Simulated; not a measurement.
# Ta2O5: 6 runs along one coordinate

System: Ta2O5 (I4/mmm, 7 atoms in the cell).
Method: DFT LDA, scalar-relativistic, plane waves, PAW, PAW set soft_1, no spin polarisation.

The 6 runs differ only in the geometry, by a strain of the cell at fixed fractional positions. Against run 3, the strain is εzz = η. The structure derives from a Materials Project entry.

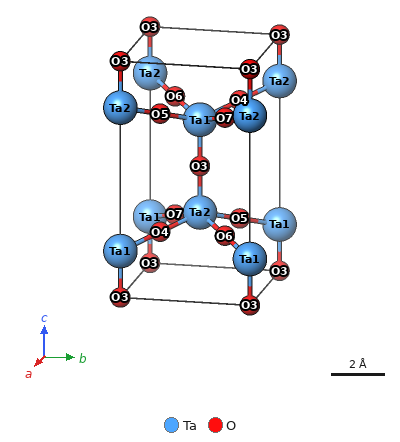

Figure 1. The structure of run 3 (ball-and-stick view of the cell 2 times as large as that of the calculation, set on its symmetry axes, seen slightly off an axis; atoms are numbered from 1 in the order of the input).

## Input of run 3
```yaml
crystal:
  lattice:
    - [-2.54175, 2.54175, 4.68845]
    - [2.54175, -2.54175, 4.68845]
    - [2.54175, 2.54175, -4.68845]
  atoms:
    - { symbol: Ta, position: [0.1963721092, 0.1963721092, 0.0] }
    - { symbol: Ta, position: [0.8036278908, 0.8036278908, 0.0] }
    - { symbol: O, position: [0.0, 0.0, 0.0] }
    - { symbol: O, position: [0.5, 0.0, 0.0] }
    - { symbol: O, position: [0.0, 0.5, 0.0] }
    - { symbol: O, position: [0.0, 0.0, 0.5] }
    - { symbol: O, position: [0.5, 0.5, 0.5] }
basis:
  ecutwfc: 520.0
kpoints:
  mp_grid: { grid: [8, 8, 8] }
hamiltonian:
  xc: lda
  pseudopotentials: { kind: paw, paw: { folder: soft_1 } }
scf:
  occupations: { method: gaussian, width: 0.05 }
output:
  forces: true
  stress: true
  eigenvalues: true
```

Command:
```bash
dft run input.yaml --threads 2 --pin off --max-ram 4096MiB --backend cpu --events-out ev --progress --plain --runs-dir out
```

Run 4 differs from it as follows:
```diff
-    - [-2.54175, 2.54175, 4.68845]
-    - [2.54175, -2.54175, 4.68845]
-    - [2.54175, 2.54175, -4.68845]
+    - [-2.54175, 2.54175, 4.7679369388]
+    - [2.54175, -2.54175, 4.7679369388]
+    - [2.54175, 2.54175, -4.7679369388]
```

## Results, with one run withheld

| run | strain parameter η (%) | free energy per atom, from the lowest run given (meV) | pressure (GPa) | gap on the mesh (eV) |
| --- | --- | --- | --- | --- |
| 1 | −3.3892 | 68.17 | 19.73 | 1.71 |
| 2 | −1.6946 | 33.93 | 16.19 | 1.70 |
| 3 | 0.0000 | 12.22 | 13.01 | 1.69 |
| 4 | 1.6954 | ? | ? | ? |
| 5 | 3.3902 | 0.00 | 7.62 | 1.65 |
| 6 | 6.7805 | 20.59 | 3.28 | 1.61 |

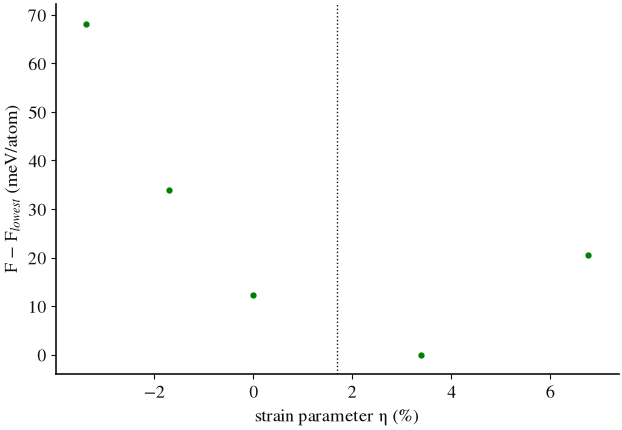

Figure 2. Free energy per atom of the runs given; the dotted line marks run 4.

What should run 4 give?

A cubic polynomial in the coordinate, fitted to the 5 runs given, misses them by at most 0.06 meV per atom. With x = η − 1.0174, it reads F = 4.4225 − 5.7704 x + 1.7625 x² − 0.047648 x³ (meV per atom). At run 4 it gives 1.31 meV per atom, and the run itself gives 1.39. The fit has its minimum at η = 2.7804 %. The gap on the mesh goes, without turning, from 1.71 eV in run 1 to 1.61 eV in run 6; run 4 has 1.67 eV. These are gaps of this functional on this mesh, which can miss the band edges; they aren't the measured gap.

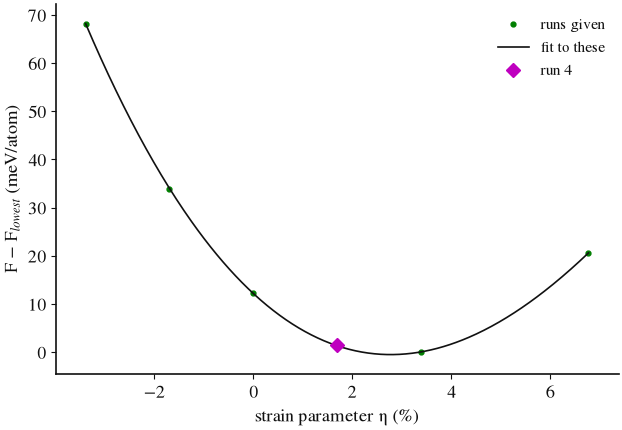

Figure 3. The fit and the withheld run.

## Output, shortened to warnings, some set-up lines, iterations and results (run 4)
```
Warning: [file] the record states the generating functional pbe (its physics header spells it `PBE`), which answers neither for hamiltonian.xc's functional nor for the lda family's — results may be inconsistent (PPs are generated against a specific XC)
Warning: [file] the record states the generating functional pbe (its physics header spells it `PBE`), which answers neither for hamiltonian.xc's functional nor for the lda family's — results may be inconsistent (PPs are generated against a specific XC)
Basis set: ecut = 520 eV, 3337 PW (Γ)
Symmetry: 16 space group operations
k-points: 59 of 512
Initial density: superposition of atomic densities (chi_scale 0.1, normalization cell, long waves kept (reshape's long-wave potential 0.00 eV rms))
[...]
SCF iter   1: F=—  HF=-22150.864830 eV  |F-HF|=—  |Δ(HF+E_count)|=         —  Δρ=6.82e-2  dr2=5.89e0  ethr=3.10e-3  ⟨swp⟩=5.9  Hψ=7993  notcnv=0  defer=3
SCF iter   2: F=—  HF=-22149.487113 eV  |F-HF|=—  |Δ(HF+E_count)|=    1.38e0  Δρ=3.39e-2  dr2=1.28e0  ethr=3.10e-3  ⟨swp⟩=2.1  Hψ=3971  notcnv=0  defer=141
SCF iter   3: F=—  HF=-22149.145295 eV  |F-HF|=—  |Δ(HF+E_count)|=   3.42e-1  Δρ=1.50e-2  dr2=4.44e-1  ethr=2.28e-3  ⟨swp⟩=2.2  Hψ=3122  notcnv=0  defer=83
SCF iter   4: F=—  HF=-22149.002620 eV  |F-HF|=—  |Δ(HF+E_count)|=   1.43e-1  Δρ=3.63e-3  dr2=2.85e-2  ethr=7.93e-4  ⟨swp⟩=2.9  Hψ=3820  notcnv=0  defer=95
SCF iter   5: F=—  HF=-22149.005626 eV  |F-HF|=—  |Δ(HF+E_count)|=   3.01e-3  Δρ=1.75e-3  dr2=4.56e-3  ethr=5.09e-5  ⟨swp⟩=2.0  Hψ=2968  notcnv=0  defer=36
SCF iter   6: F=—  HF=-22149.007422 eV  |F-HF|=—  |Δ(HF+E_count)|=   1.80e-3  Δρ=1.79e-3  dr2=3.42e-3  ethr=8.14e-6  ⟨swp⟩=2.0  Hψ=3196  notcnv=0  defer=36
SCF iter   7: F=—  HF=-22149.007363 eV  |F-HF|=—  |Δ(HF+E_count)|=   5.87e-5  Δρ=2.50e-4  dr2=7.92e-5  ethr=6.10e-6  ⟨swp⟩=2.0  Hψ=2916  notcnv=0  defer=36
SCF iter   8: F=—  HF=-22149.007587 eV  |F-HF|=—  |Δ(HF+E_count)|=   2.24e-4  Δρ=3.95e-5  dr2=2.51e-6  ethr=1.41e-7  ⟨swp⟩=2.0  Hψ=2969  notcnv=0  defer=36
SCF iter   9: F=—  HF=-22149.007593 eV  |F-HF|=—  |Δ(HF+E_count)|=   5.86e-6  Δρ=6.67e-6  dr2=1.19e-7  ethr=4.48e-9  ⟨swp⟩=2.0  Hψ=2829  notcnv=0  defer=36
SCF iter  10: F=-22149.007593 eV  HF=-22149.007593 eV  |F-HF|=1.22e-8  |Δ(HF+E_count)|=   3.04e-7  Δρ=1.63e-6  dr2=5.06e-9  ethr=1.79e-10  ⟨swp⟩=9.1  Hψ=8360  notcnv=0
SCF 1 converged in 10 iterations: F = -22149.007593 eV  dr2 = 5.06e-9
SCF converged after 10 iterations
Free energy (F): -22149.007593 eV
Harris-Foulkes:  -22149.007593 eV  (|F-HF|=1.22e-8)
Internal energy: -22149.007593 eV  (E = F + TS)
E sigma→0 (E₀):  -22149.007593 eV
Fermi energy:    5.558851 eV
--- Per-component energies (eV) ---
  E_band       = -713.590497
  E_kinetic    = 1622.681926
  E_local      = -5713.375130  (includes V_loc(G=0)·N_el)
  E_nonlocal   = 268.348047
  E_hartree    = 2232.714513
  E_xc         = -984.498709
  E_vxc        = -914.629593  (∫ρ·V_xc dr)
  E_paw        = -16878.750510  (= ΣΔE_a)
  E_vpaw       = -442.046798  (= ΣTr[D̂ρ^β])
  E_aug_tail   = 0.001216  (compensation charges beyond the density's cutoff)
  E_ewald      = -2697.131547
  E_core_change = 1.002601  (= ΣΔE_core)
  E_smearing   = -0.000000  (= −TS)
  E_closure    = 0.000000  (closes the sum)
  Σ components = -22149.007593   (vs F -22149.007593, Δ=0.00e0)
--- Forces (eV/Å), atoms counted from 1 ---
  atom   1  Ta     0.00000000     0.00000000    -1.53786252
  atom   2  Ta     0.00000000     0.00000000     1.53786252
  atom   3  O     -0.00000000     0.00000000     0.00000000
  atom   4  O      0.00000000    -0.00000000    -0.00000000
  atom   5  O      0.00000000    -0.00000000    -0.00000000
  atom   6  O      0.00000000     0.00000000     0.00000000
  atom   7  O      0.00000000     0.00000000     0.00000000
  max |Σ_I F_I| component: 2.22e-16 eV/Å
--- Stress (GPa, compression-positive) ---
       13.647464       0.000000       0.000000
        0.000000      13.647464      -0.000000
       -0.000000       0.000000       3.212700
  P = ⅓ Tr σ = 10.1692 GPa (101.692 kbar)
```

The program warns: the PAW datasets were made with another functional. Spin–orbit coupling is left out, which matters for Ta.

Cost: 6 timed runs behind this (LDA single point; inputs of 7 atoms) took 17 to 19 s of wall time each (median 18 s), on 2 threads of Arm Neoverse N1. The hosts were shared, and the program was a development build.
